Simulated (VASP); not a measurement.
SrCd: single-point calculation

- system: SrCd (Pm-3m, 2 atoms in the cell)
- method: Kohn-Sham DFT of a periodic cell, PBE, VASP PAW PBE potentials, minimal, no spin polarisation (VASP 6.6.1)

The structure derives from an entry of the Crystallography Open Database. It belongs to a series of runs on one base structure; here: grid = ENCUT=650 k=2x2x2 ISMEAR=1 SIGMA=0.1 PREC=Accurate EDIFF=1e-06 LREAL=False ADDGRID=False LASPH=True.

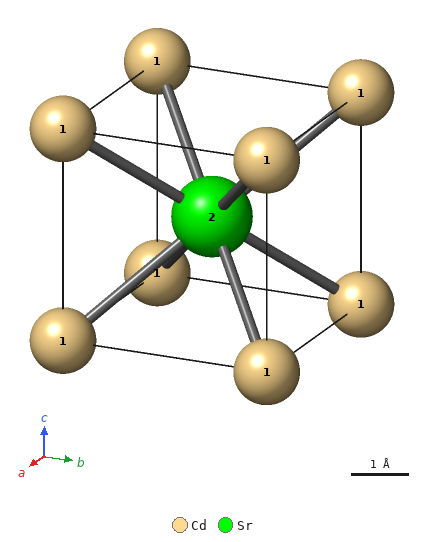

Figure 1. The input geometry (ball-and-stick view of the cell of the calculation, seen at an oblique angle; atoms are numbered from 1 in the order of the input).

### INCAR
```
PREC     = Accurate       # precision mode
ENCUT    = 650            # plane-wave cutoff, eV
EDIFF    = 1E-6           # SCF threshold, eV
ISMEAR   = 1              # smearing method
SIGMA    = 0.1            # smearing width, eV
LREAL    = F              # projectors in reciprocal space
LASPH    = T              # aspherical terms in the spheres
NELM     = 100            # most SCF steps
ALGO     = Normal         # electronic algorithm
ISIF     = 2              # what is computed and relaxed
LWAVE    = F              # write WAVECAR
LCHARG   = F              # write CHGCAR
GGA      = PE             # functional
NBANDS   = 18             # bands
ADDGRID  = F
```

### KPOINTS
```
Automatic mesh
0
Gamma
  2 2 2
```

### POSCAR
```
SrCd
1.0
    4.0030000000      0.0000000000      0.0000000000
    0.0000000000      4.0030000000      0.0000000000
    0.0000000000      0.0000000000      4.0030000000
Cd Sr
1 1
Direct
    0.0000000000      0.0000000000      0.0000000000
    0.5000000000      0.5000000000      0.5000000000
```

Run as:
```bash
cat potpaw_PBE.64/Cd/POTCAR potpaw_PBE.64/Sr_sv/POTCAR > POTCAR
mpirun -np 1 vasp_std > vasp.out
```

### OSZICAR
```
N       E                     dE             d eps       ncg     rms          rms(c)
DAV:   1     0.155893860527E+03    0.15589E+03   -0.12799E+04   144   0.134E+03
DAV:   2     0.406446267769E+01   -0.15183E+03   -0.14683E+03   160   0.319E+02
DAV:   3    -0.316054972563E+01   -0.72250E+01   -0.71974E+01   224   0.613E+01
DAV:   4    -0.329613463764E+01   -0.13558E+00   -0.13552E+00   176   0.541E+00
DAV:   5    -0.329769707122E+01   -0.15624E-02   -0.15624E-02   208   0.452E-01    0.150E+01
DAV:   6    -0.321967054140E+01    0.78027E-01   -0.28640E-01   156   0.465E+00    0.808E+00
DAV:   7    -0.322163128447E+01   -0.19607E-02   -0.34354E-02   164   0.164E+00    0.127E+00
DAV:   8    -0.322177152212E+01   -0.14024E-03   -0.69649E-03   200   0.673E-01    0.173E-01
DAV:   9    -0.322200125728E+01   -0.22974E-03   -0.32270E-04   210   0.110E-01    0.527E-02
DAV:  10    -0.322207867435E+01   -0.77417E-04   -0.63203E-05   202   0.425E-02    0.188E-02
DAV:  11    -0.322208590339E+01   -0.72290E-05   -0.94211E-06   208   0.161E-02    0.349E-03
DAV:  12    -0.322208579613E+01    0.10726E-06   -0.39887E-07   102   0.400E-03
   1 F= -.32220858E+01 E0= -.32158631E+01  d E =-.186679E-01
```

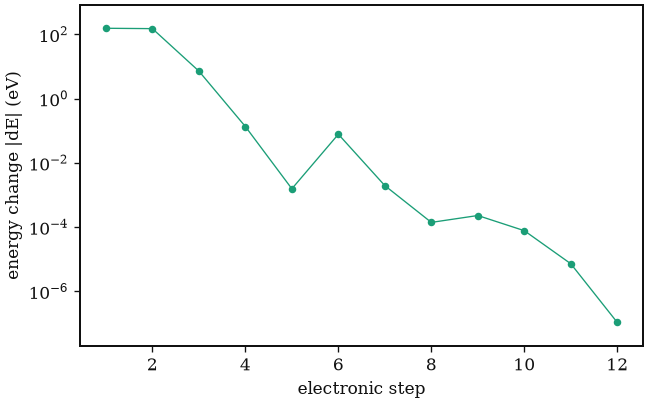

Figure 2. Convergence of the self-consistent field: energy change |dE| against the electronic step. It takes 12 electronic steps. The density is held fixed in the first few steps, and dE rises again when its update begins.

### Parts of OUTCAR
```
PREC = Accurate
   ENCUT = 650
   EDIFF = 1E-6
   ISMEAR = 1
   LREAL = F
   LASPH = T
   NELM = 100
   ISIF = 2
   GGA = PE

 Found      4 irreducible k-points:

 Following reciprocal coordinates:
            Coordinates               Weight
  0.000000  0.000000  0.000000      1.000000
  0.500000  0.000000  0.000000      3.000000
  0.500000  0.500000  0.000000      3.000000
  0.500000  0.500000  0.500000      1.000000
   k-points           NKPTS =      4   k-points in BZ     NKDIM =      4   number of bands    NBANDS=     18
   number of dos      NEDOS =    301   number of ions     NIONS =      2
   total plane-waves  NPLWV =  46656
   dimension x,y,z NGX =    36 NGY =   36 NGZ =   36
   dimension x,y,z NGXF=    72 NGYF=   72 NGZF=   72
   ions per type =               1   1
   NGX,Y,Z   is equivalent  to a cutoff of  14.95, 14.95, 14.95 a.u.
   NGXF,Y,Z  is equivalent  to a cutoff of  29.90, 29.90, 29.90 a.u.
 SYSTEM =  unknown system
   PREC   = accura    normal or accurate (medium, high low for compatibility)
   ISTART =      0    job   : 0-new  1-cont  2-samecut
   ICHARG =      2    charge: 1-file 2-atom 10-const
   ISPIN  =      1    spin polarized calculation?
   LNONCOLLINEAR =      F non collinear calculations
   LSORBIT =      F    spin-orbit coupling
   LASPH  =      T    aspherical Exc in radial PAW
   ENCUT  =  650.0 eV  47.77 Ry    6.91 a.u.   8.32  8.32  8.32*2*pi/ulx,y,z
   NELM   =    100;   NELMIN=  2; NELMDL= -5     # of ELM steps
   EDIFF  = 0.1E-05   stopping-criterion for ELM
   LREAL  =      F    real-space projection
   EDIFFG = 0.1E-04   stopping-criterion for IOM
   NSW    =      0    number of steps for IOM
   IBRION =     -1    ionic relax: 0-MD 1-quasi-New 2-CG
   NFREE  =      0    steps in history (QN), initial steepest desc. (CG)
   ISIF   =      2    stress and relaxation
   ISYM   =      2    0-nonsym 1-usesym 2-fastsym
   POTIM  = 0.5000    time-step for ionic-motion
   TEBEG  =    0.0;   TEEND  =   0.0 temperature during run
   PSTRESS=    0.0 pullay stress
   NELECT =      22.0000    total number of electrons
   NUPDOWN=      -1.0000    fix difference up-down
   EMIN   =  10.00;   EMAX   =-10.00  energy-range for DOS
   EFERMI =   0.00;   METHOD = LEGACY
   ISMEAR =     1;   SIGMA  =   0.10  broadening in eV -4-tet -1-fermi 0-gaus
   EFERMI_NEDOS =   21; number of points for ismear=-14 and -15
   IALGO  =     38    algorithm
   IMIX   =      4    mixing-type and parameters
     AMIX     =   0.40;   BMIX     =  1.00
     AMIX_MAG =   1.60;   BMIX_MAG =  1.00
  volume/ion in A,a.u.               =      32.07       216.43
  Fermi-wavevector in a.u.,A,eV,Ry     =   1.145944  2.165521 17.867009  1.313188
  Thomas-Fermi vector in A             =   2.282631
   LORBIT       =      0    0 simple, 1 ext, 2 COOP (PROOUT), +10 PAW based schemes
   GGA     = PE    functional components
   LHFCALC =     F    Hartree Fock is set to
   AEXX    =    0.0000 exact exchange contribution
   IVDW    =     0    specifies the selected vdW correction
   LEPSILON=     F    determine dielectric tensor
   LRPA    =     F    only Hartree local field effects (RPA)
 non-spin polarized calculation
 Methfessel and Paxton  Order N= 1 SIGMA  =   0.10
  energy-cutoff  :      650.00
  volume of cell :       64.14
 maximum number of plane-waves:      2469
 NGX is ok and might be reduce to    36
   NGX = 17   NGY = 17   NGZ = 17

 number of electron      22.0000008 magnetization

 Free energy of the ion-electron system (eV)
  ---------------------------------------------------
  ext. energy  EPLUGINS =         0.00000000
  ---------------------------------------------------
  free energy    TOTEN  =        -3.22208580 eV

  energy without entropy =       -3.20341785  energy(sigma->0) =       -3.21586315

 E-fermi :   2.3367     XC(G=0):  -9.1149     alpha+bet : -7.5535

 val. band max:        1.7223691158   @ k =   0.5000   0.5000   0.5000
 cond. band min:       2.3567903230   @ k =   0.5000   0.5000   0.0000
 fundamental gap:      0.6344212072
 Fermi energy:         2.3366501752

 k-point     1 :       0.0000    0.0000    0.0000
  band No.  band energies     occupation
      1     -33.7053      2.00000
      2     -15.6336      2.00000
      3     -15.6336      2.00000
      4     -15.6336      2.00000
      5      -6.1001      2.00000
      6      -6.1001      2.00000
      7      -5.9477      2.00000
      8      -5.9477      2.00000
      9      -5.9477      2.00000
     10      -3.4207      2.00000
     11       3.6132     -0.00000
     12       3.6132     -0.00000
     13       6.4138      0.00000
     14       6.4138      0.00000
     15       6.4138      0.00000
     16       7.4003      0.00000
     17       7.4003      0.00000
     18       7.4003      0.00000

 k-point     2 :       0.5000    0.0000    0.0000
  band No.  band energies     occupation
      1     -33.6935      2.00000
      2     -15.8560      2.00000
      3     -15.6167      2.00000
      4     -15.6167      2.00000
      5      -6.0707      2.00000
      6      -5.9805      2.00000
      7      -5.9805      2.00000
      8      -5.9348      2.00000
      9      -5.9253      2.00000
     10      -1.1812      2.00000
     11      -0.0722      2.00000
     12       3.9954     -0.00000
     13       4.5422      0.00000
     14       4.5422      0.00000
     15       7.4463      0.00000
     16       8.3462      0.00000
     17       9.4917      0.00000
     18      10.2669      0.00000

 k-point     3 :       0.5000    0.5000    0.0000
  band No.  band energies     occupation
      1     -33.6823      2.00000
      2     -15.8178      2.00000
      3     -15.8178      2.00000
      4     -15.5943      2.00000
      5      -6.1080      2.00000
      6      -6.0142      2.00000
      7      -6.0142      2.00000
      8      -6.0133      2.00000
      9      -5.8140      2.00000
     10      -0.7182      2.00000
     11       2.3568      0.66667
     12       2.3568      0.66667
     13       3.4152     -0.00000
     14       6.0788      0.00000
     15       6.0788      0.00000
     16       8.4924      0.00000
     17       8.5504      0.00000
     18       8.7043      0.00000

 k-point     4 :       0.5000    0.5000    0.5000
  band No.  band energies     occupation
      1     -33.6710      2.00000
      2     -15.7953      2.00000
      3     -15.7953      2.00000
      4     -15.7953      2.00000
      5      -6.0323      2.00000
      6      -6.0323      2.00000
      7      -6.0323      2.00000
      8      -5.8098      2.00000
      9      -5.8098      2.00000
     10       1.5493      2.00000
     11       1.5493      2.00000
     12       1.5493      2.00000
     13       1.7224      2.00000
     14       6.9615      0.00000
     15       6.9615      0.00000
     16       6.9615      0.00000
     17       8.6861      0.00000
     18       8.6861      0.00000

------------------------ aborting loop because EDIFF is reached ----------------------------------------

  FORCE on cell =-STRESS in cart. coord.  units (eV):
  Direction    XX          YY          ZZ          XY          YZ          ZX
  --------------------------------------------------------------------------------------
  -------------------------------------------------------------------------------------
  Total        0.3410737      0.3410737      0.3410737     -0.0000000     -0.0000000      0.0000000
  in kB        8.5192638      8.5192638      8.5192638     -0.0000000     -0.0000000      0.0000000
  external PRESSURE =       8.5192638 kB  Pullay stress =       0.0000000 kB

 VOLUME and BASIS-vectors are now :
 -----------------------------------------------------------------------------
  energy-cutoff  :      650.00
  volume of cell :       64.14
      direct lattice vectors                 reciprocal lattice vectors
     4.003000000  0.000000000  0.000000000     0.249812641  0.000000000  0.000000000
     0.000000000  4.003000000  0.000000000     0.000000000  0.249812641  0.000000000
     0.000000000  0.000000000  4.003000000     0.000000000  0.000000000  0.249812641

 POSITION                                       TOTAL-FORCE (eV/Angst)
 -----------------------------------------------------------------------------------
      0.00000      0.00000      0.00000         0.000000      0.000000      0.000000
      2.00150      2.00150      2.00150         0.000000      0.000000      0.000000
 -----------------------------------------------------------------------------------
    total drift:                                0.000000      0.000000      0.000000

  FREE ENERGIE OF THE ION-ELECTRON SYSTEM (eV)
  ---------------------------------------------------
  free  energy   TOTEN  =        -3.2220857961 eV

  energy  without entropy=       -3.2034178465  energy(sigma->0) =       -3.21586315
```

### CONTCAR
```
SrCd
   1.00000000000000
     4.0030000000000001    0.0000000000000000    0.0000000000000000
     0.0000000000000000    4.0030000000000001    0.0000000000000000
     0.0000000000000000    0.0000000000000000    4.0030000000000001
  Cd              Sr
     1     1
Direct
     0.0000000000000000    0.0000000000000000    0.0000000000000000
     0.5000000000000000    0.5000000000000000    0.5000000000000000

  0.00000000E+00  0.00000000E+00  0.00000000E+00
  0.00000000E+00  0.00000000E+00  0.00000000E+00
```

### Results in brief

- outcome: converged
- space group (tolerance 0.01 Å): Pm-3m (221)
- electrons treated: 22
- free energy: −3.2221 eV
- Fermi energy: 2.337 eV
- gap on the k-point mesh: none (metallic)
- pressure: 0.85 GPa
- largest force (length of the vector): under 0.001 eV/Å
- hardware: 1 thread of Intel Xeon (Granite Rapids), 192 GiB of memory available, shared host
- wall time: 5.8 s
- peak memory: 0.2 GiB

### Remarks

Settings chosen away from the usual ones: grid = ENCUT=650 k=2x2x2 ISMEAR=1 SIGMA=0.1 PREC=Accurate EDIFF=1e-06 LREAL=False ADDGRID=False LASPH=True. The settings depart from the standard set-up of this series, which can bear on the numbers.
